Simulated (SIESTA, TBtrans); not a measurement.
# point contact of two Au(111) tips, apexes (Au and Au) 2.8 Å apart as built, 3 x 3 cell: electron transport, first of a series

The experiment to be met: in break junctions of the monovalent metals, Au among them, the last plateau before tunnelling lies close to 1 G0 and is taken as a one-atom contact (Quantum properties of atomic-sized conductors (review, 2002), arXiv cond-mat/0208239). How does the conductance change along a series of junctions, the first being point contact of two Au(111) tips, apexes (Au and Au) 2.8 Å apart as built, 3 x 3 cell? The current runs along the third cell vector; the first and last atoms are layers of the leads.

Main program and level: SIESTA 5.4.2 and TBtrans 5.4.2; PBEsol, numerical atomic orbitals (SZP), PseudoDojo norm-conserving files converted to PSML; Green functions with half-infinite leads, in the first sound run; inputs show where later runs differ.

## Step 1: The starting structure

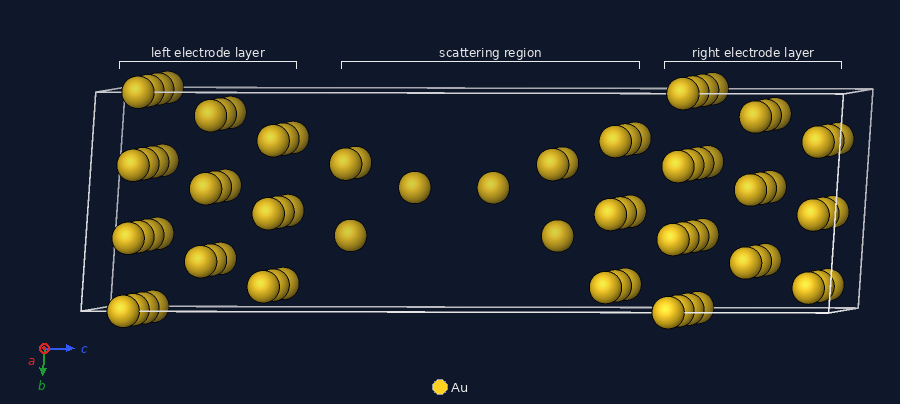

The cell as given, from the side, with the c axis across the page (gold yellow). Some periodic images of atoms are drawn too.

The cell holds 71 atoms: 71 Au. Its edges and angles: a = 8.846 Å, b = 8.846 Å, c = 26.635 Å, α = 90.0°, β = 90.0°, γ = 60.0°. Regions: left electrode layer, 27 atoms (27 Au); scattering region, 17 atoms (17 Au); right electrode layer, 27 atoms (27 Au). The structure's axis is c.

Coordinates:

```xyz
71
Lattice="8.8459 0.0000 0.0000 4.4230 7.6608 0.0000 0.0000 0.0000 26.6348" Properties=species:S:1:pos:R:3 pbc="T T T"
Au    0.0000    0.0000    1.2038
Au    1.4743    2.5536    1.2038
Au    2.9486    5.1072    1.2038
Au    2.9486    0.0000    1.2038
Au    4.4230    2.5536    1.2038
Au    5.8973    5.1072    1.2038
Au    5.8973    0.0000    1.2038
Au    7.3716    2.5536    1.2038
Au    8.8459    5.1072    1.2038
Au    1.4743    0.8512    3.6113
Au    2.9486    3.4048    3.6113
Au    4.4230    5.9584    3.6113
Au    4.4230    0.8512    3.6113
Au    5.8973    3.4048    3.6113
Au    7.3716    5.9584    3.6113
Au    7.3716    0.8512    3.6113
Au    8.8459    3.4048    3.6113
Au   10.3202    5.9584    3.6113
Au    2.9486    1.7024    6.0189
Au    4.4230    4.2560    6.0189
Au    5.8973    6.8096    6.0189
Au    5.8973    1.7024    6.0189
Au    7.3716    4.2560    6.0189
Au    8.8459    6.8096    6.0189
Au    8.8459    1.7024    6.0189
Au   10.3202    4.2560    6.0189
Au   11.7945    6.8096    6.0189
Au    5.8973    5.1072    8.4264
Au    4.4230    2.5536    8.4264
Au    7.3716    2.5536    8.4264
Au    5.8973    3.4048   10.7136
Au    5.8973    3.4048   13.5136
Au    5.8973    5.1072   15.8008
Au    4.4230    2.5536   15.8008
Au    7.3716    2.5536   15.8008
Au    2.9486    1.7024   18.2083
Au    4.4230    4.2560   18.2083
Au    5.8973    6.8096   18.2083
Au    5.8973    1.7024   18.2083
Au    7.3716    4.2560   18.2083
Au    8.8459    6.8096   18.2083
Au    8.8459    1.7024   18.2083
Au   10.3202    4.2560   18.2083
Au   11.7945    6.8096   18.2083
Au    0.0000    0.0000   20.6159
Au    1.4743    2.5536   20.6159
Au    2.9486    5.1072   20.6159
Au    2.9486    0.0000   20.6159
Au    4.4230    2.5536   20.6159
Au    5.8973    5.1072   20.6159
Au    5.8973    0.0000   20.6159
Au    7.3716    2.5536   20.6159
Au    8.8459    5.1072   20.6159
Au    1.4743    0.8512   23.0234
Au    2.9486    3.4048   23.0234
Au    4.4230    5.9584   23.0234
Au    4.4230    0.8512   23.0234
Au    5.8973    3.4048   23.0234
Au    7.3716    5.9584   23.0234
Au    7.3716    0.8512   23.0234
Au    8.8459    3.4048   23.0234
Au   10.3202    5.9584   23.0234
Au    2.9486    1.7024   25.4310
Au    4.4230    4.2560   25.4310
Au    5.8973    6.8096   25.4310
Au    5.8973    1.7024   25.4310
Au    7.3716    4.2560   25.4310
Au    8.8459    6.8096   25.4310
Au    8.8459    1.7024   25.4310
Au   10.3202    4.2560   25.4310
Au   11.7945    6.8096   25.4310
```

## Step 2: The electrode

The half-infinite leads enter through self-energies, which come from the Hamiltonian of one bulk principal layer. This run also gives the lead's Fermi level, to which the junction is matched.

File ELEC.fdf:

```
SystemLabel ELEC
NumberOfAtoms 27
NumberOfSpecies 1
%block ChemicalSpeciesLabel
  1 79 Au
%endblock ChemicalSpeciesLabel
LatticeConstant 1.0 Ang
%block LatticeVectors
  8.845906 0.000000 0.000000
  4.422953 7.660779 0.000000
  0.000000 0.000000 7.222652
%endblock LatticeVectors
AtomicCoordinatesFormat Ang
%block AtomicCoordinatesAndAtomicSpecies
  0.000000 0.000000 1.203775 1
  1.474318 2.553593 1.203775 1
  2.948635 5.107186 1.203775 1
  2.948635 0.000000 1.203775 1
  4.422953 2.553593 1.203775 1
  5.897271 5.107186 1.203775 1
  5.897271 0.000000 1.203775 1
  7.371588 2.553593 1.203775 1
  8.845906 5.107186 1.203775 1
  1.474318 0.851198 3.611326 1
  2.948635 3.404791 3.611326 1
  4.422953 5.958384 3.611326 1
  4.422953 0.851198 3.611326 1
  5.897271 3.404791 3.611326 1
  7.371588 5.958384 3.611326 1
  7.371588 0.851198 3.611326 1
  8.845906 3.404791 3.611326 1
  10.320223 5.958384 3.611326 1
  2.948635 1.702395 6.018877 1
  4.422953 4.255988 6.018877 1
  5.897271 6.809581 6.018877 1
  5.897271 1.702395 6.018877 1
  7.371588 4.255988 6.018877 1
  8.845906 6.809581 6.018877 1
  8.845906 1.702395 6.018877 1
  10.320223 4.255988 6.018877 1
  11.794541 6.809581 6.018877 1
%endblock AtomicCoordinatesAndAtomicSpecies
XC.Functional GGA
XC.Authors PBEsol
PAO.BasisSize SZP
PAO.EnergyShift 0.01 Ry
PAO.SplitNorm 0.15
Mesh.Cutoff 300 Ry
ElectronicTemperature 300 K
Spin non-polarized
MaxSCFIterations 200
SCF.MustConverge true
SCF.DM.Tolerance 0.0001
SCF.H.Tolerance 0.001 eV
SCF.Mixer.Method Pulay
SCF.Mixer.Weight 0.05
SCF.Mixer.History 10
WriteMullikenPop 1
%block kgrid.MonkhorstPack
  4 0 0 0.0
  0 4 0 0.0
  0 0 14 0.0
%endblock kgrid.MonkhorstPack
Diag.ParallelOverK true
TS.HS.Save true
TS.DE.Save true
```

Started as:

```bash
$ OMP_NUM_THREADS=1 mpirun -n 4 siesta ELEC.fdf > s0.lead.out
```

The program printed:

```text
[set-up: chosen lines alone; mixer, timer, moment and ruler lines and repeats of a warning are left out throughout]
                           *  WELCOME TO SIESTA  *
reinit: Reading from file ELEC.fdf
reinit: System Label: ELEC
Semicore shell(s) with  8 electrons included in the valence for Au
%block PAO.Basis                 # Define Basis set
# WARNING: This information might be incomplete!
Au                    5                    # Species label, number of l-shells
 n=5   0   1                         # n, l, Nzeta
   2.437
   1.000
 n=6   0   1                         # n, l, Nzeta
   6.081
   1.000
 n=5   1   1                         # n, l, Nzeta
   2.873
   1.000
 n=6   1   1                         # n, l, Nzeta
   6.081
   1.000
 n=5   2   1                         # n, l, Nzeta
   4.658
   1.000
%endblock PAO.Basis
siesta: System type = bulk
initatomlists: Number of atoms, orbitals, and projectors:     27   351   675
redata: Spin configuration                          = none
redata: Mesh Cutoff                                 =   300.0000 Ry
redata: Max. number of SCF Iter                     =      200
Total number of electrons:   513.000000
siesta: k-grid: Number of k-points = 124
Attempting to read DM from file... Failed...
InitMesh: MESH = 80 x 80 x 80 = 512000
InitMesh: Mesh cutoff (required, used) =   300.000   301.395 Ry
[...]
iscf     Eharris(eV)        E_KS(eV)     FreeEng(eV)     dDmax    Ef(eV) dHmax(eV)
   scf:    1  -108194.316812  -108223.013104  -108223.058356  0.646805  0.623225  9.515730
   scf:    2  -108236.164235  -108229.648811  -108229.693041  0.013289  0.401962  8.723550
   scf:    3  -108284.515125  -108264.127783  -108264.145669  0.139419 -1.663921  0.072787
   scf:    4  -108264.113254  -108264.121016  -108264.138833  0.001178 -1.689055  0.063716
   scf:    5  -108264.140738  -108264.133218  -108264.151588  0.002913 -1.718727  0.008264
   scf:    6  -108264.128875  -108264.131321  -108264.149790  0.000881 -1.715869  0.036599
   scf:    7  -108264.134805  -108264.133354  -108264.151672  0.000996 -1.714856  0.002915
   scf:    8  -108264.133405  -108264.133381  -108264.151682  0.000090 -1.714339  0.001044
mix: Pulay -- inversion failed, > SVD [rank/size] 3 / 7
   scf:    9  -108264.133376  -108264.133378  -108264.151682  0.000020 -1.714703  0.000312
SCF Convergence by DM+H criterion
max |DM_out - DM_in|         :     0.0000203388
max |H_out - H_in|      (eV) :     0.0003121333
SCF cycle converged after 9 iterations
[...]
siesta: E_KS(eV) =          -108264.1334
[...]
Max    0.013420    constrained
[...]
siesta: Final energy (eV):
siesta:  Band Struct. =  -17073.582855
siesta:       Kinetic =   31041.709962
siesta:       Hartree =   19832.743413
siesta:         Edftu =       0.000000
siesta:       Eso     =       0.000000
siesta:    Ext. field =       0.000000
siesta:         Exch. =  -17233.554666
siesta:         Corr. =   -1178.550907
siesta:     Bulk bias =       0.000000
siesta:   Exch.-corr. =  -18412.105574
siesta:  Ion-electron =  -74147.766754
siesta:       Ion-ion =  -66578.714426
siesta:       Ekinion =       0.000000
siesta: D3 dispersion =       0.000000
siesta:         Total = -108264.133378
siesta:         Fermi =      -1.714703
[...]
WARNING: BASIS_ENTHALPY and BASIS_HARRIS_ENTHALPY files are deprecated. They will be removed in future releases.
[...]
Mulliken Atomic Populations:
Atom #   charge [q] valence [e]  Species
     1     0.000024   18.999976  Au
     2    -0.000008   19.000008  Au
     3    -0.000008   19.000008  Au
     4    -0.000007   19.000007  Au
     5     0.000025   18.999975  Au
     6    -0.000008   19.000008  Au
     7    -0.000008   19.000008  Au
     8    -0.000007   19.000007  Au
     9    -0.000001   19.000001  Au
    10    -0.000015   19.000015  Au
    11     0.000003   18.999997  Au
    12    -0.000015   19.000015  Au
    13     0.000003   18.999997  Au
    14     0.000003   18.999997  Au
    15     0.000007   18.999993  Au
    16    -0.000015   19.000015  Au
    17     0.000007   18.999993  Au
    18     0.000007   18.999993  Au
    19    -0.000002   19.000002  Au
    20    -0.000002   19.000002  Au
    21     0.000005   18.999995  Au
    22    -0.000003   19.000003  Au
    23     0.000002   18.999998  Au
    24     0.000002   18.999998  Au
    25     0.000005   18.999995  Au
    26     0.000002   18.999998  Au
    27     0.000005   18.999995  Au
--------------------
 Total    -0.000000
[...]
Job completed
Job completed
```

Run time: 60 s. Hardware: 4 MPI ranks of Arm Neoverse V1, shared host; peak memory 0.86 GiB.

This step gave:

* free energy: -108264.1517 eV
* Fermi energy: -1.715 eV
* orbitals: 351
* largest coupling past the next principal layer: 0 eV

SIESTA lists orbital radii in bohr. The longest on the lead's atoms, 6.08 bohr, is 3.22 Å, so two such orbitals overlap up to 6.44 Å; the nearest atoms of layers two apart are 9.78 Å apart. The projectors of the pseudopotentials let the Hamiltonian reach a little farther than the overlap.

The open system couples each principal layer to its neighbours alone. The stored Hamiltonian has no element past the next layer.

## Step 3: The junction at zero bias, case apex distance 2.8 Å

This step: PBEsol, numerical atomic orbitals (SZP), PseudoDojo norm-conserving files converted to PSML; periodic run of the junction (SIESTA 5.4.2).

The junction runs as a periodic cell, and its Hamiltonian is saved for the transmission.

File DEV.fdf:

```
SystemLabel DEV
NumberOfAtoms 71
NumberOfSpecies 1
%block ChemicalSpeciesLabel
  1 79 Au
%endblock ChemicalSpeciesLabel
LatticeConstant 1.0 Ang
%block LatticeVectors
  8.845906 0.000000 0.000000
  4.422953 7.660779 0.000000
  0.000000 0.000000 26.634751
%endblock LatticeVectors
AtomicCoordinatesFormat Ang
%block AtomicCoordinatesAndAtomicSpecies
  0.000000 0.000000 1.203775 1
  1.474318 2.553593 1.203775 1
  2.948635 5.107186 1.203775 1
  2.948635 0.000000 1.203775 1
  4.422953 2.553593 1.203775 1
  5.897271 5.107186 1.203775 1
  5.897271 0.000000 1.203775 1
  7.371588 2.553593 1.203775 1
  8.845906 5.107186 1.203775 1
  1.474318 0.851198 3.611326 1
  2.948635 3.404791 3.611326 1
  4.422953 5.958384 3.611326 1
  4.422953 0.851198 3.611326 1
  5.897271 3.404791 3.611326 1
  7.371588 5.958384 3.611326 1
  7.371588 0.851198 3.611326 1
  8.845906 3.404791 3.611326 1
  10.320223 5.958384 3.611326 1
  2.948635 1.702395 6.018877 1
  4.422953 4.255988 6.018877 1
  5.897271 6.809581 6.018877 1
  5.897271 1.702395 6.018877 1
  7.371588 4.255988 6.018877 1
  8.845906 6.809581 6.018877 1
  8.845906 1.702395 6.018877 1
  10.320223 4.255988 6.018877 1
  11.794541 6.809581 6.018877 1
  5.897271 5.107186 8.426427 1
  4.422953 2.553593 8.426427 1
  7.371588 2.553593 8.426427 1
  5.897271 3.404791 10.713600 1
  5.897271 3.404791 13.513600 1
  5.897271 5.107186 15.800773 1
  4.422953 2.553593 15.800773 1
  7.371588 2.553593 15.800773 1
  2.948635 1.702395 18.208324 1
  4.422953 4.255988 18.208324 1
  5.897271 6.809581 18.208324 1
  5.897271 1.702395 18.208324 1
  7.371588 4.255988 18.208324 1
  8.845906 6.809581 18.208324 1
  8.845906 1.702395 18.208324 1
  10.320223 4.255988 18.208324 1
  11.794541 6.809581 18.208324 1
  0.000000 0.000000 20.615875 1
  1.474318 2.553593 20.615875 1
  2.948635 5.107186 20.615875 1
  2.948635 0.000000 20.615875 1
  4.422953 2.553593 20.615875 1
  5.897271 5.107186 20.615875 1
  5.897271 0.000000 20.615875 1
  7.371588 2.553593 20.615875 1
  8.845906 5.107186 20.615875 1
  1.474318 0.851198 23.023425 1
  2.948635 3.404791 23.023425 1
  4.422953 5.958384 23.023425 1
  4.422953 0.851198 23.023425 1
  5.897271 3.404791 23.023425 1
  7.371588 5.958384 23.023425 1
  7.371588 0.851198 23.023425 1
  8.845906 3.404791 23.023425 1
  10.320223 5.958384 23.023425 1
  2.948635 1.702395 25.430976 1
  4.422953 4.255988 25.430976 1
  5.897271 6.809581 25.430976 1
  5.897271 1.702395 25.430976 1
  7.371588 4.255988 25.430976 1
  8.845906 6.809581 25.430976 1
  8.845906 1.702395 25.430976 1
  10.320223 4.255988 25.430976 1
  11.794541 6.809581 25.430976 1
%endblock AtomicCoordinatesAndAtomicSpecies
XC.Functional GGA
XC.Authors PBEsol
PAO.BasisSize SZP
PAO.EnergyShift 0.01 Ry
PAO.SplitNorm 0.15
Mesh.Cutoff 300 Ry
ElectronicTemperature 300 K
Spin non-polarized
MaxSCFIterations 200
SCF.MustConverge true
SCF.DM.Tolerance 0.0001
SCF.H.Tolerance 0.001 eV
SCF.Mixer.Method Pulay
SCF.Mixer.Weight 0.05
SCF.Mixer.History 10
WriteMullikenPop 1
%block kgrid.MonkhorstPack
  4 0 0 0.0
  0 4 0 0.0
  0 0 2 0.0
%endblock kgrid.MonkhorstPack
%block TS.Elecs
  Left
  Right
%endblock TS.Elecs
%block TS.Elec.Left
  HS ELEC.TSHS
  chemical-potential Left
  semi-inf-direction -A3
  electrode-position 1
  bulk false
  Eta 0.0001 eV
  Out-of-core true
  tbt.Out-of-core false
%endblock TS.Elec.Left
%block TS.Elec.Right
  HS ELEC.TSHS
  chemical-potential Right
  semi-inf-direction +A3
  electrode-position end -1
  bulk false
  Eta 0.0001 eV
  Out-of-core true
  tbt.Out-of-core false
%endblock TS.Elec.Right
%block TS.ChemPots
  Left
  Right
%endblock TS.ChemPots
%block TS.ChemPot.Left
  mu V/2
  contour.eq
    begin
      C-Left
      T-Left
    end
%endblock TS.ChemPot.Left
%block TS.Contour.C-Left
  part circle
  from -130.0 eV + V/2 to -10 kT + V/2
  points 40
  method g-legendre
%endblock TS.Contour.C-Left
%block TS.Contour.T-Left
  part tail
  from prev to inf
  points 10
  method g-fermi
%endblock TS.Contour.T-Left
%block TS.ChemPot.Right
  mu -V/2
  contour.eq
    begin
      C-Right
      T-Right
    end
%endblock TS.ChemPot.Right
%block TS.Contour.C-Right
  part circle
  from -130.0 eV - V/2 to -10 kT - V/2
  points 40
  method g-legendre
%endblock TS.Contour.C-Right
%block TS.Contour.T-Right
  part tail
  from prev to inf
  points 10
  method g-fermi
%endblock TS.Contour.T-Right
TS.Elecs.Neglect.Principal true
TS.Contours.Eq.Pole 2.5 eV
%block TS.Contours.nEq
  neq
%endblock TS.Contours.nEq
%block TS.Contour.nEq.neq
  part line
  from -|V|/2 - 5 kT to |V|/2 + 5 kT
  delta 0.02 eV
  method mid-rule
%endblock TS.Contour.nEq.neq
SaveElectrostaticPotential true
DM.UseSaveDM true
SolutionMethod diagon
TS.HS.Save true
```

Started as:

```bash
$ OMP_NUM_THREADS=1 mpirun -n 4 siesta DEV.fdf > s0.scf0.out
```

The program printed:

```text
[set-up: chosen lines alone; mixer, timer, moment and ruler lines and repeats of a warning are left out throughout]
                           *  WELCOME TO SIESTA  *
reinit: Reading from file DEV.fdf
reinit: System Label: DEV
Semicore shell(s) with  8 electrons included in the valence for Au
# WARNING: This information might be incomplete!
siesta: System type = bulk
initatomlists: Number of atoms, orbitals, and projectors:     71   923  1775
redata: Spin configuration                          = none
redata: Mesh Cutoff                                 =   300.0000 Ry
redata: Max. number of SCF Iter                     =      200
Total number of electrons:  1349.000000
siesta: k-grid: Number of k-points = 23
Attempting to read DM from file... Failed...
InitMesh: MESH = 80 x 80 x 288 = 1843200
InitMesh: Mesh cutoff (required, used) =   300.000   301.395 Ry
[...]
iscf     Eharris(eV)        E_KS(eV)     FreeEng(eV)     dDmax    Ef(eV) dHmax(eV)
   scf:    1  -283921.133165  -284374.390916  -284374.433000  0.655486  0.227561 43.198064
   scf:    2  -283074.546263  -284213.956690  -284214.044680  0.488677 -0.292624 69.819467
   scf:    3  -284465.705473  -284572.280678  -284572.358308  0.435535 -0.269953 15.934516
   scf:    4  -284629.982877  -284626.922083  -284626.988398  0.136335 -1.322554 15.094538
   scf:    5  -284640.677713  -284634.435506  -284634.506178  0.011992 -1.377728 12.197724
   scf:    6  -284657.410084  -284656.595164  -284656.683686  0.066438 -1.678937  8.046612
   scf:    7  -284674.012495  -284667.008720  -284667.069744  0.044998 -2.221645  5.755414
   scf:    8  -284671.052828  -284669.427965  -284669.482418  0.014293 -2.329413  3.544952
   scf:    9  -284670.535733  -284670.366800  -284670.419414  0.022321 -2.333723  0.609072
   scf:   10  -284670.369365  -284670.411504  -284670.464871  0.007314 -2.313419  0.662081
   scf:   11  -284670.328676  -284670.384214  -284670.437168  0.003798 -2.333010  0.959215
   scf:   12  -284670.490587  -284670.477568  -284670.530039  0.006048 -2.331072  0.082027
   scf:   13  -284670.476118  -284670.477959  -284670.530420  0.002488 -2.332091  0.107535
   scf:   14  -284670.481438  -284670.480222  -284670.532807  0.001256 -2.329401  0.034060
   scf:   15  -284670.479104  -284670.479928  -284670.532627  0.000488 -2.330106  0.085964
   scf:   16  -284670.480820  -284670.480671  -284670.533398  0.000941 -2.331620  0.027450
   scf:   17  -284670.480700  -284670.480691  -284670.533443  0.000126 -2.331992  0.010920
   scf:   18  -284670.480755  -284670.480727  -284670.533545  0.000151 -2.332974  0.009093
   scf:   19  -284670.480673  -284670.480704  -284670.533582  0.000109 -2.334020  0.004647
   scf:   20  -284670.480709  -284670.480707  -284670.533584  0.000038 -2.334093  0.001569
   scf:   21  -284670.480695  -284670.480702  -284670.533590  0.000038 -2.334481  0.001112
   scf:   22  -284670.480704  -284670.480703  -284670.533591  0.000014 -2.334629  0.000723
SCF Convergence by DM+H criterion
max |DM_out - DM_in|         :     0.0000137827
max |H_out - H_in|      (eV) :     0.0007231485
SCF cycle converged after 22 iterations
[...]
siesta: E_KS(eV) =          -284670.4807
[...]
Max    2.031777    constrained
[...]
siesta: Final energy (eV):
siesta:  Band Struct. =  -45433.590248
siesta:       Kinetic =   81741.296340
siesta:       Hartree =  444592.760372
siesta:         Edftu =       0.000000
siesta:       Eso     =       0.000000
siesta:    Ext. field =       0.000000
siesta:         Exch. =  -45331.213660
siesta:         Corr. =   -3089.270702
siesta:     Bulk bias =       0.000000
siesta:   Exch.-corr. =  -48420.484362
siesta:  Ion-electron = -980510.663930
siesta:       Ion-ion =  217926.610877
siesta:       Ekinion =       0.000000
siesta: D3 dispersion =       0.000000
siesta:         Total = -284670.480703
siesta:         Fermi =      -2.334629
[...]
WARNING: BASIS_ENTHALPY and BASIS_HARRIS_ENTHALPY files are deprecated. They will be removed in future releases.
[...]
dhscf: Vacuum level (max, mean) =    1.560704    1.317955 eV
[...]
Job completed
Job completed
```

Run time: 9.3 min. Hardware: 4 MPI ranks; peak memory 1.2 GiB.

This step gave:

```yaml
free_energy: -284670.5336 eV
fermi_energy: -2.335 eV
orbitals: 923
```

This run is periodic; the leads' self-energies come in only at the next step. The largest force on an atom between the electrode layers is 2.5 eV/Å, so this geometry lies well off its minimum at this level.

(Continued in part 2 of 4.)

[Logs are printed without paths, hosts, clocks, repeated set-up lines and the standing remarks that a program may print on its own settings, such as how far it seeks lower states.]

[Hosts, paths, dates, database ids (printed as entryN), source tags and the programs' standing remarks are cut or masked in the printed files.]

[The hand estimate by Mott's formula is printed only where it lies within 25 % of the full integral.]
